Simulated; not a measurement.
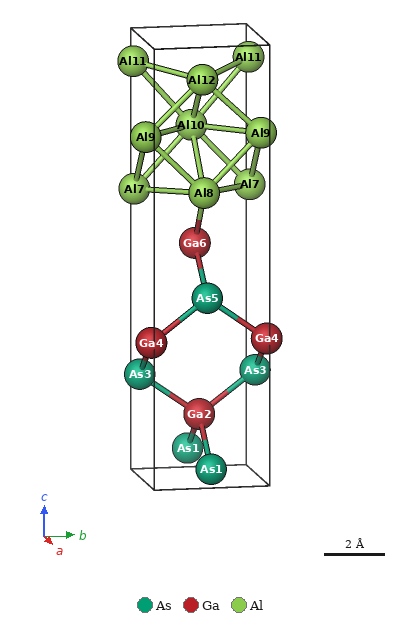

Fig. 1: The input geometry (ball-and-stick view of the cell of the calculation, seen slightly off an axis; atoms are numbered from 1 in the order of the input).

**Run report: Al$_{2}$GaAs, single-point calculation**

- system: Al$_{2}$GaAs (interface cell, 12 atoms in the cell)
- method: DFT, LDA, plane waves, PAW, no spin polarisation

The structure derives from a Materials Project entry. Figures and captions count atoms from 1; the log counts them from 0 in places.

The program's output
```
Engine: dft, aarch64-unknown-linux-gnu
Pseudopotentials: kind: paw
Pseudopotential: As, paw, valence charge 15, recommended cutoff 420 eV (normal), As.paw
Pseudopotential: Ga, paw, valence charge 13, recommended cutoff 420 eV (normal), Ga.paw
Pseudopotential: Al, paw, valence charge 3, recommended cutoff 420 eV (normal), Al.paw
Functional definition: SPW92
  exchange = slater_x
  correlation = pw_c
Crystal: 12 atoms, lattice volume = 237.019 Å³
Basis set: ecut = 420 eV, 4651 PW (Γ)
Bands: 63, of which v1, the nominal top of the filled ones, is band 51 counted from 1 (50 counted from 0)
Symmetry: 2 space group operations
Space group: Pm (ITA 6), of the structure as read, at distance tolerance 6.2e-5 Å
k-points: 50 of 162 (time reversal used)
Non-local potential: As, projectors of the file, l = 0: 2, l = 1: 2, l = 2: 3, l = 3: 1
Non-local potential: Ga, projectors of the file, l = 0: 2, l = 1: 2, l = 2: 3, l = 3: 1
Non-local potential: Al, projectors of the file, l = 0: 2, l = 1: 2, l = 2: 1
PAW form: soft (Blöchl's): semilocal exchange-correlation on the pseudo side does not see the compensation charge
PAW frozen core: As, regenerated for the run's functional, and the local potential with it (the file was generated under x = pbe(κ = 0.804, μ = 0.2195149727645171), c = pbe(β = 0.06672455060314922))
PAW frozen core: Ga, regenerated for the run's functional, and the local potential with it (the file was generated under x = pbe(κ = 0.804, μ = 0.2195149727645171), c = pbe(β = 0.06672455060314922))
PAW frozen core: Al, regenerated for the run's functional, and the local potential with it (the file was generated under x = pbe(κ = 0.804, μ = 0.2195149727645171), c = pbe(β = 0.06672455060314922))
PAW one-centre angular grid: As, 590 points (default); XC on 64 Gauss nodes
PAW one-centre angular grid: Ga, 590 points (default); XC on 64 Gauss nodes
PAW one-centre angular grid: Al, 110 points (default); XC on 64 Gauss nodes
Initial density: superposition of atomic densities (neutral atoms: chi_scale 0, normalization atom), corrected by the library's trained network
Initial wavefunctions: pseudopotential atomic-orbital guess
Functional: x = slater, c = lda
SCF iter   1: F=—  HF=-28519.408899 eV  |F-HF|=—  |Δ(HF+E_count)|=         —  Δρ=4.70e-3  dr2=1.42e-1  ethr=1.77e-3  ⟨swp⟩=6.8  Hψ=12564  notcnv=0  defer=15
SCF iter   2: F=—  HF=-28519.394072 eV  |F-HF|=—  |Δ(HF+E_count)|=   1.48e-2  Δρ=2.98e-3  dr2=7.07e-2  ethr=1.39e-4  ⟨swp⟩=1.0  Hψ=3650  notcnv=0  defer=16
SCF iter   3: F=—  HF=-28519.389227 eV  |F-HF|=—  |Δ(HF+E_count)|=   4.85e-3  Δρ=1.37e-3  dr2=1.34e-2  ethr=6.93e-5  ⟨swp⟩=2.0  Hψ=3897  notcnv=0  defer=16
SCF iter   4: F=—  HF=-28519.386934 eV  |F-HF|=—  |Δ(HF+E_count)|=   2.29e-3  Δρ=5.67e-4  dr2=6.49e-3  ethr=1.31e-5  ⟨swp⟩=2.0  Hψ=3679  notcnv=0  defer=16
SCF iter   5: F=—  HF=-28519.386464 eV  |F-HF|=—  |Δ(HF+E_count)|=   4.70e-4  Δρ=2.15e-4  dr2=1.09e-3  ethr=6.36e-6  ⟨swp⟩=1.4  Hψ=2961  notcnv=0  defer=16
SCF iter   6: F=—  HF=-28519.386375 eV  |F-HF|=—  |Δ(HF+E_count)|=   8.94e-5  Δρ=1.04e-4  dr2=2.37e-4  ethr=1.07e-6  ⟨swp⟩=2.6  Hψ=4954  notcnv=0  defer=16
SCF iter   7: F=—  HF=-28519.386339 eV  |F-HF|=—  |Δ(HF+E_count)|=   3.53e-5  Δρ=9.75e-5  dr2=2.01e-5  ethr=2.33e-7  ⟨swp⟩=2.0  Hψ=5179  notcnv=0  defer=16
SCF iter   8: F=—  HF=-28519.386396 eV  |F-HF|=—  |Δ(HF+E_count)|=   5.72e-5  Δρ=1.82e-5  dr2=1.83e-6  ethr=1.97e-8  ⟨swp⟩=2.0  Hψ=5537  notcnv=0  defer=17
SCF iter   9: F=—  HF=-28519.386396 eV  |F-HF|=—  |Δ(HF+E_count)|=   2.76e-7  Δρ=1.51e-5  dr2=9.31e-7  ethr=1.79e-9  ⟨swp⟩=2.0  Hψ=5237  notcnv=0  defer=17
SCF iter  10: F=—  HF=-28519.386396 eV  |F-HF|=—  |Δ(HF+E_count)|=   2.86e-7  Δρ=4.17e-6  dr2=1.31e-7  ethr=9.13e-10  ⟨swp⟩=2.2  Hψ=4751  notcnv=0  defer=17
SCF iter  11: F=-28519.386396 eV  HF=-28519.386396 eV  |F-HF|=3.39e-8  |Δ(HF+E_count)|=   1.14e-8  Δρ=2.11e-6  dr2=4.43e-8  ethr=9.80e-11  ⟨swp⟩=10.3  Hψ=13402  notcnv=0
SCF 1 converged in 11 iterations: F = -28519.386396 eV  dr2 = 4.43e-8
  greatest PAW one-centre occupation: 0.999 electrons in one spin orbital (limit 2), on the As atom at site 0 (counted from 0), in its partial waves of l = 2
```

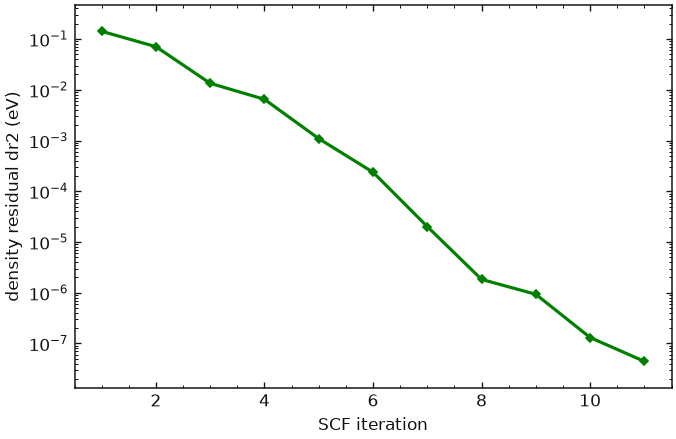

Fig. 2: Convergence of the self-consistent field: density residual dr2 against the SCF iteration. The residual falls at every step.

```
SCF converged after 11 iterations
Free energy (F): -28519.386396 eV
Harris-Foulkes:  -28519.386396 eV  (|F-HF|=3.39e-8)
Internal energy: -28519.367727 eV  (E = F + TS)
E sigma→0 (E₀):  -28519.377061 eV
Entropy (-TS):   -0.018669 eV (-1.556 meV/atom)
Fermi energy:    7.968687 eV
--- Per-component energies (eV) ---
  E_band       = -936.746415
  E_kinetic    = 797.964629
  E_local      = -21423.710011  (includes V_loc(G=0)·N_el)
  E_nonlocal   = -652.068332
  E_hartree    = 10755.742224
  E_xc         = -680.371027
  E_vxc        = -591.418941  (∫ρ·V_xc dr)
  E_paw        = -13655.667977  (= ΣΔE_a)
  E_vpaw       = -578.999705  (= ΣTr[D̂ρ^β])
  E_aug_tail   = -0.000373  (compensation charges beyond the density's cutoff)
  E_ewald      = -3673.002288
  E_core_change = 11.745429  (= ΣΔE_core)
  E_smearing   = -0.018669  (= −TS)
  E_closure    = 0.000000  (closes the sum)
  Σ components = -28519.386396   (vs F -28519.386396, Δ=0.00e0)
--- Forces (eV/Å), atoms counted from 1 ---
  atom   1  As    -0.00061058     0.00000000    -0.00034042
  atom   2  Ga    -0.00012353     0.00000000     0.00281582
  atom   3  As     0.00035063     0.00000000    -0.00084348
  atom   4  Ga     0.00056260     0.00000000    -0.00069191
  atom   5  As    -0.00010141     0.00000000     0.00159877
  atom   6  Ga    -0.00101744     0.00000000     0.00051340
  atom   7  Al    -0.00112747     0.00000000    -0.00036629
  atom   8  Al     0.00339613     0.00000000    -0.00425347
  atom   9  Al    -0.00145087     0.00000000     0.00118352
  atom  10  Al     0.00402676     0.00000000     0.00391849
  atom  11  Al    -0.00016031     0.00000000    -0.00065387
  atom  12  Al    -0.00372214     0.00000000    -0.00301323
  max |Σ_I F_I| component: 1.33e-4 eV/Å
--- Stress (GPa, compression-positive) ---
       -0.916380       0.000000       3.255260
        0.000000      -1.602372       0.000000
        3.255260       0.000000      -0.001537
  P = ⅓ Tr σ = -0.8401 GPa (-8.401 kbar)
--- Band table (eV; the first three rows and the last of 50) ---
  k-point 0: bands = ["-27.9435", "-27.9330", "-27.9203", "-27.9076", "-27.9000", "-27.8145", "-27.8129", "-27.7990", "-27.7980", "-27.7886", "-27.7875", "-27.7831", "-27.7789", "-27.7718", "-27.7646", "-7.4764", "-7.3904", "-7.3824", "-7.3794", "-7.3469", "-7.3242", "-7.3060", "-7.3036", "-7.2641", "-7.2395", "-7.2352", "-7.1742", "-7.1532", "-7.1318", "-7.1265", "-5.1024", "-4.4702", "-3.6153", "-2.5508", "-0.9852", "1.2179", "1.5613", "4.5155", "4.7287", "5.0267", "5.0397", "5.5071", "5.5348", "5.9370", "5.9859", "6.4758", "6.9361", "6.9963", "7.1815", "7.4362", "7.9427", "7.9752", "8.5038", "8.7998", "9.1091", "9.3540", "9.6576", "9.8352", "10.0663", "10.3447", "10.5881", "11.2619", "11.6746"]
  k-point 1: bands = ["-27.9435", "-27.9330", "-27.9203", "-27.9076", "-27.9000", "-27.8145", "-27.8129", "-27.7990", "-27.7980", "-27.7886", "-27.7875", "-27.7831", "-27.7789", "-27.7718", "-27.7646", "-7.4764", "-7.3904", "-7.3824", "-7.3794", "-7.3469", "-7.3242", "-7.3060", "-7.3036", "-7.2641", "-7.2395", "-7.2352", "-7.1742", "-7.1532", "-7.1318", "-7.1265", "-5.0987", "-4.4903", "-3.5513", "-2.6621", "-0.7487", "0.5038", "2.7505", "3.1393", "4.9937", "5.0762", "5.3887", "5.5649", "5.6962", "6.1706", "6.2593", "6.3957", "6.5886", "6.8364", "7.0432", "7.2666", "7.9979", "8.2244", "8.3671", "8.8385", "9.2063", "9.2703", "9.4847", "10.0059", "10.0262", "10.2637", "10.5894", "11.2482", "11.4860"]
  k-point 2: bands = ["-27.9435", "-27.9330", "-27.9203", "-27.9074", "-27.9000", "-27.8145", "-27.8128", "-27.7989", "-27.7980", "-27.7886", "-27.7875", "-27.7832", "-27.7788", "-27.7717", "-27.7646", "-7.4743", "-7.3936", "-7.3846", "-7.3785", "-7.3450", "-7.3265", "-7.3088", "-7.3048", "-7.2626", "-7.2414", "-7.2308", "-7.1736", "-7.1547", "-7.1313", "-7.1275", "-5.0145", "-4.4001", "-3.5562", "-2.4549", "-0.8853", "1.2662", "1.5581", "4.0800", "4.2740", "4.4538", "4.9948", "5.1088", "5.3526", "5.5640", "6.0088", "6.4088", "6.5332", "7.0083", "7.2796", "7.4984", "8.1545", "8.3868", "8.7718", "9.0658", "9.3185", "9.6208", "9.8692", "10.1063", "10.3358", "10.5664", "10.9876", "11.4755", "11.5722"]
  k-point 49: bands = ["-27.9439", "-27.9319", "-27.9207", "-27.9056", "-27.9005", "-27.8150", "-27.8122", "-27.7979", "-27.7969", "-27.7892", "-27.7874", "-27.7835", "-27.7779", "-27.7700", "-27.7653", "-7.4875", "-7.4508", "-7.3961", "-7.3561", "-7.3483", "-7.3287", "-7.3203", "-7.2753", "-7.2627", "-7.2478", "-7.2168", "-7.1651", "-7.1535", "-7.1434", "-7.1119", "-3.1837", "-2.8596", "-2.7371", "0.5773", "0.7048", "0.8790", "1.2315", "1.7954", "2.0073", "2.4858", "2.8824", "3.0650", "3.4097", "3.9528", "4.0991", "4.1352", "4.5528", "4.7112", "5.0537", "5.7380", "5.9724", "6.5698", "7.6667", "8.2372", "8.4653", "8.7406", "9.6343", "10.1575", "10.4678", "10.7244", "11.3009", "11.7474", "12.9961"]
```

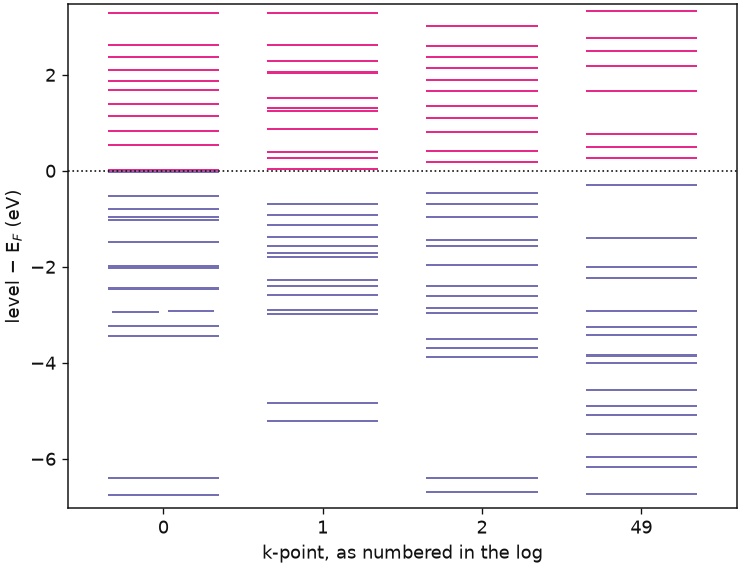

Fig. 3: Kohn–Sham levels near the Fermi level (dotted) at the few k-points that the log prints; levels within 0.02 eV of each other stand side by side. The system is metallic on the full mesh.

This output came from the following input.

Input file
```yaml
crystal:
  lattice:
    - [3.9621891203, 0.0, 0.0]
    - [0.0, 3.9621891203, 0.0]
    - [0.0, 0.0, 15.0977375713]
  atoms:
    - { symbol: As, position: [-0.0360886654, 0.5, 0.0408996832] }
    - { symbol: Ga, position: [-0.5417574641, -0.5, 0.1418932446] }
    - { symbol: As, position: [-0.6179541953, 0.0, 0.2334508001] }
    - { symbol: Ga, position: [-1.1264013428, -1.0, 0.3281535401] }
    - { symbol: As, position: [-1.1998672505, -0.5, 0.4208946135] }
    - { symbol: Ga, position: [-1.7259624909, -1.5, 0.5209866916] }
    - { symbol: Al, position: [-0.8464850334, -1.0, 0.6430797397] }
    - { symbol: Al, position: [-0.3335683205, -0.5, 0.6529066647] }
    - { symbol: Al, position: [-1.3636608079, -1.0, 0.7833121993] }
    - { symbol: Al, position: [-0.8721435802, -0.5, 0.7817375556] }
    - { symbol: Al, position: [-1.8942146325, -1.0, 0.9298542952] }
    - { symbol: Al, position: [-1.4064444452, -0.5, 0.9062655513] }
basis:
  ecutwfc: 420
kpoints:
  mp_grid: { grid: [9, 9, 2] }
hamiltonian:
  xc: lda
scf:
  occupations: { method: gaussian, width: 0.1 }
  algorithm: density_mixing
  mixing: { preconditioner: kerker }
output:
  forces: true
  eigenvalues: true
  stress: true
```

Launch command:
```bash
dft run input.yaml --threads 4 --pin off --max-ram 8192MiB --backend cpu --events-out ev --progress --plain --runs-dir out
```

Results in brief

| quantity | value |
| --- | --- |
| outcome | converged |
| electrons treated | 102 |
| free energy | −28519.3864 eV |
| Fermi energy | 7.969 eV |
| gap on the k-point mesh | none (metallic) |
| largest force (length of the vector) | 0.006 eV/Å |
| hardware | 4 threads of Arm Neoverse N1, 24 GiB of memory available, shared host |
| wall time | 37 s (CPU time 2.5 min) |
| peak memory | 0.9 GiB |

Settings chosen away from the usual ones: scf.algorithm set to density_mixing; scf.mixing.preconditioner set to kerker.
